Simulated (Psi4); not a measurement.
# C3H3N (acrylonitrile): HSE06/6-311+G(d,p)

Aim: the energy change on altering one bond length of C3H3N (acrylonitrile) at HSE06/6-311+G**, from 2 runs. 

The results are computed with Psi4 1.11.

**The experiment to reproduce.**

NIST CCCBDB quotes, for the gas: dipole moment 3.87 D.

The runs below are set against these values where they give the same quantity.

## Step 1: The structure to begin with

C3H3N has 7 atoms, charge 0, and is taken as a singlet. SMILES: `C=CC#N`. Geometry: relaxed at PBE0-D4/def2-TZVP.

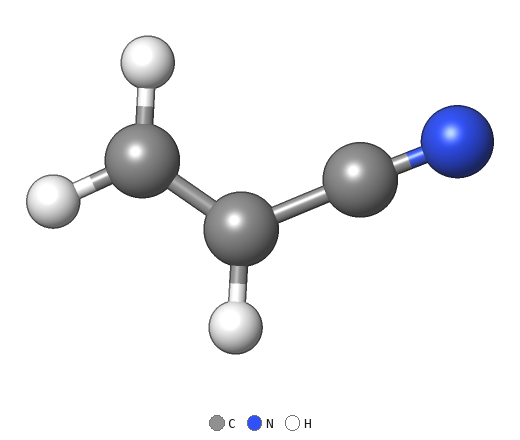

Viewed from a chosen angle; carbon grey, nitrogen blue, hydrogen white.

## Step 2: Energy and gradient at HSE06/6-311+G(d,p)

Contents of run.py:

```python
import psi4

psi4.set_memory('2200 MB')
psi4.set_num_threads(1)
psi4.set_output_file('psi4.out', False)

mol = psi4.geometry("""
0 1
C     -0.540840     0.829550    -0.350560
C      0.371580     0.105220     0.289410
C      0.413320    -1.315880     0.218830
N      0.465120    -2.465750     0.175380
H     -1.304630     0.366690    -0.963300
H     -0.540500     1.909410    -0.272510
H      1.135950     0.570750     0.902750
symmetry c1
""")

psi4.set_options({
    'puream': True,
    'e_convergence': 1e-09,
    'd_convergence': 1e-08,
    'scf_type': 'pk',
    'dft_radial_points': 99,
    'dft_spherical_points': 590,
})

result, w = psi4.gradient('hse06/6-311+G**', molecule=mol, return_wfn=True)
psi4.oeprop(w, 'MULLIKEN_CHARGES', 'LOWDIN_CHARGES', 'QUADRUPOLE', title='HSE06')
print('gradient / Eh bohr^-1')
print(result.np.round(6))
print(f'energy = {w.energy():.10f} Eh')
for k, v in sorted(psi4.core.scalar_variables().items()):
    print(f'{k:45s} {v:18.10f}')
```

Started as:

```console
$ python run.py
```

psi4.out:

```text
[...]
  Running in c1 symmetry.
[...]
  Nuclear repulsion =   90.529370654291583
[...]
  Multiplicity = 1
[...]
  Nalpha       = 14
  Nbeta        = 14
[...]
    Number of basis functions: 106
[...]
   @RKS iter   1:  -170.39701441497959   -5.24954e-01   7.08160e-03 ADIIS/DIIS
[...]
   @RKS iter  11:  -170.68187064143740   -5.29212e-11   5.44619e-09 DIIS
[...]
    Orbital Energies [Eh]
    ---------------------
    Doubly Occupied:
       1A    -14.374744     2A    -10.270073     3A    -10.254707
       4A    -10.254064     5A     -0.932519     6A     -0.835374
       7A     -0.669195     8A     -0.547063     9A     -0.488898
      10A     -0.419587    11A     -0.390085    12A     -0.371942
      13A     -0.345701    14A     -0.297613
[...]
  @RKS Final Energy:  -170.68187064143740
   => Energetics <=
    Nuclear Repulsion Energy =             90.5293706542915828
    One-Electron Energy =                -408.0416071660263810
    Two-Electron Energy =                 165.5004070310971542
    DFT Exchange-Correlation Energy =     -18.6700411607997552
    Empirical Dispersion Energy =           0.0000000000000000
    VV10 Nonlocal Energy =                  0.0000000000000000
    Total Energy =                       -170.6818706414373992
[...]
  -Total Gradient:
     Atom            X                  Y                   Z
    ------   -----------------  -----------------  -----------------
       1        0.002244686960    -0.001914253069     0.001565606795
       2       -0.002245993972     0.001972836413    -0.001566794696
       3        0.000055739740    -0.005505698010    -0.000348203982
       4       -0.000287112236     0.006186670519     0.000226215020
       5        0.000511840026     0.000083900283     0.000391976242
       6        0.000084257737    -0.000634234164     0.000021306640
       7       -0.000364636734    -0.000173983326    -0.000289934137
[...]
 Multipole Moments:
 ------------------------------------------------------------------------------------
     Multipole            Electronic (a.u.)      Nuclear  (a.u.)        Total (a.u.)
 ------------------------------------------------------------------------------------
 L = 1.  Multiply by 2.5417464519 to convert [e a0] to [Debye]
 Dipole X            :          0.9388053           -1.1285732           -0.1897680
 Dipole Y            :         -3.0133756            4.5956901            1.5823146
 Dipole Z            :          0.4952542           -0.5253293           -0.0300751
 Magnitude           :                                                    1.5939372
 L = 2.  Multiply by 1.3450342976 to convert [e a0^2] to [Debye ang]
 Quadrupole XX       :        -44.6883911           28.0170503          -16.6713408
 Quadrupole XY       :         44.1538749          -43.8182673            0.3356075
[...]
  Mulliken Charges: (a.u.)
   Center  Symbol    Alpha    Beta     Spin     Total
       1     C     3.17821  3.17821  0.00000 -0.35643
       2     C     2.90060  2.90060  0.00000  0.19879
       3     C     3.03898  3.03898  0.00000 -0.07796
       4     N     3.65255  3.65255  0.00000 -0.30511
       5     H     0.41077  0.41077  0.00000  0.17846
       6     H     0.41318  0.41318  0.00000  0.17363
       7     H     0.40569  0.40569  0.00000  0.18862
   Total alpha = 14.00000, Total beta = 14.00000, Total charge =  0.00000
  Lowdin Charges: (a.u.)
[...]
```

On the terminal:

```text
gradient / Eh bohr^-1
[[ 2.245e-03 -1.914e-03  1.566e-03]
 [-2.246e-03  1.973e-03 -1.567e-03]
 [ 5.600e-05 -5.506e-03 -3.480e-04]
 [-2.870e-04  6.187e-03  2.260e-04]
 [ 5.120e-04  8.400e-05  3.920e-04]
 [ 8.400e-05 -6.340e-04  2.100e-05]
 [-3.650e-04 -1.740e-04 -2.900e-04]]
energy = -170.6818706414 Eh
CURRENT ENERGY                                   -170.6818706414
CURRENT REFERENCE ENERGY                         -170.6818706414
DD SOLVATION ENERGY                                 0.0000000000
DFT FUNCTIONAL TOTAL ENERGY                      -170.6818706414
DFT TOTAL ENERGY                                 -170.6818706414
DFT VV10 ENERGY                                     0.0000000000
DFT XC ENERGY                                     -18.6700411608
GRID ELECTRONS ALPHA                               13.9999999903
GRID ELECTRONS BETA                                13.9999999903
GRID ELECTRONS TOTAL                               27.9999999806
NUCLEAR REPULSION ENERGY                           90.5293706543
ONE-ELECTRON ENERGY                              -408.0416071660
PCM POLARIZATION ENERGY                             0.0000000000
PE ENERGY                                           0.0000000000
SCF ITERATION ENERGY                             -170.6818706414
SCF ITERATIONS                                     11.0000000000
SCF TOTAL ENERGY                                 -170.6818706414
TWO-ELECTRON ENERGY                               165.5004070311
XC GRID RADIAL POINTS                              99.0000000000
XC GRID SPHERICAL POINTS                          590.0000000000
XC GRID TOTAL POINTS                           393581.0000000000
```

Run time: 37 s. Hardware: 1 thread of AMD EPYC 9R45 (Zen 5), shared host; peak memory 1.1 GiB.

## Step 3: The distorted shape

Contents of calc.dat:

```
memory 2.2 GB

molecule {
  C     -0.814541     1.046829    -0.542533
  C      0.371580     0.105220     0.289410
  C      0.413320    -1.315880     0.218830
  N      0.465120    -2.465750     0.175380
  H     -1.578331     0.583969    -1.155273
  H     -0.814201     2.126689    -0.464483
  H      1.135950     0.570750     0.902750
  symmetry c1
}

set basis 6-311+G**
set puream true
set e_convergence 1e-09
set d_convergence 1e-08
set scf_type pk
set dft_radial_points 99
set dft_spherical_points 590

energy_value, wavefunction = gradient('hse06', return_wfn=True)
print_variables()
```

Started as:

```console
$ psi4 -n 1 calc.dat calc.out
```

calc.out:

```text
[...]
  Running in c1 symmetry.
[...]
  Nuclear repulsion =   84.578612244909692
[...]
  Multiplicity = 1
[...]
  Nalpha       = 14
  Nbeta        = 14
[...]
    Number of basis functions: 106
[...]
   @RKS iter   1:  -170.34843200776524   -8.18484e-01   6.36751e-03 ADIIS/DIIS
[...]
   @RKS iter  13:  -170.59104411482792    7.80176e-11   3.28359e-09 DIIS
[...]
    Orbital Energies [Eh]
    ---------------------
    Doubly Occupied:
       1A    -14.378131     2A    -10.312928     3A    -10.305835
       4A    -10.259932     5A     -0.934675     6A     -0.777892
       7A     -0.687538     8A     -0.523736     9A     -0.455640
      10A     -0.441184    11A     -0.381582    12A     -0.376050
      13A     -0.343382    14A     -0.260249
[...]
  @RKS Final Energy:  -170.59104411482792
   => Energetics <=
    Nuclear Repulsion Energy =             84.5786122449096922
    One-Electron Energy =                -396.0850221237863025
    Two-Electron Energy =                 159.4363600374306031
    DFT Exchange-Correlation Energy =     -18.5209942733818913
    Empirical Dispersion Energy =           0.0000000000000000
    VV10 Nonlocal Energy =                  0.0000000000000000
    Total Energy =                       -170.5910441148279233
[...]
 Multipole Moments:
 ------------------------------------------------------------------------------------
     Multipole            Electronic (a.u.)      Nuclear  (a.u.)        Total (a.u.)
 ------------------------------------------------------------------------------------
 L = 1.  Multiply by 2.5417464519 to convert [e a0] to [Debye]
 Dipole X            :          1.1622105           -1.4384981           -0.2762876
 Dipole Y            :         -3.2325032            4.8417256            1.6092225
 Dipole Z            :          0.6489472           -0.7427096           -0.0937625
 Magnitude           :                                                    1.6354581
[...]
  -Total Gradient:
     Atom            X                  Y                   Z
    ------   -----------------  -----------------  -----------------
       1       -0.105577023274     0.084948801543    -0.073970437950
       2        0.104309150145    -0.067913803620     0.074230554660
       3        0.009001095838    -0.034651380149     0.004338266061
       4       -0.001287875775     0.015867213659     0.000164035712
       5       -0.003858248248     0.008471051794    -0.002317780174
       6       -0.007545821999     0.000673955486    -0.005673432496
       7        0.004958975095    -0.007382513096     0.003229938264
[...]
```

Wall time 41 s (1 thread of AMD EPYC 9R45 (Zen 5), shared host); peak memory 1.1 GiB.

## Step 4: Summary of results

At HSE06/6-311+G**:

| quantity | value |
| --- | --- |
| first shape: total energy | -170.68187 Eh |
| first shape: dipole moment | 4.05 D |
| first shape: HOMO energy | -8.10 eV |
| first shape: LUMO energy | -2.14 eV |
| first shape: HOMO–LUMO gap | 5.96 eV |
| first shape: largest force on an atom | 0.319 eV/Å |
| distorted shape: total energy | -170.59104 Eh |
| distorted shape: dipole moment | 4.16 D |
| distorted shape: HOMO energy | -7.08 eV |
| distorted shape: LUMO energy | -3.62 eV |
| distorted shape: HOMO–LUMO gap | 3.46 eV |
| distorted shape: largest force on an atom | 7.939 eV/Å |
| energy change with the C1–C2 bond stretched from 1.329 to 1.728 Å | 2.472 eV |

In words: With the C1–C2 bond stretched from 1.329 to 1.728 Å the energy rises by 2.47 eV (238 kJ/mol). The first shape isn't relaxed at this level, so the change isn't measured from a minimum. The largest force (first shape) is 0.32 eV/Å: the shape isn't a stationary point for this species at this level. Mulliken charges (first shape) run from -0.36 on C1 to +0.20 on C2; in a basis this large or diffuse they mean little. The measured dipole moment is 3.87 D (NIST CCCBDB); the computed value is 0.18 D (5 %) too high.
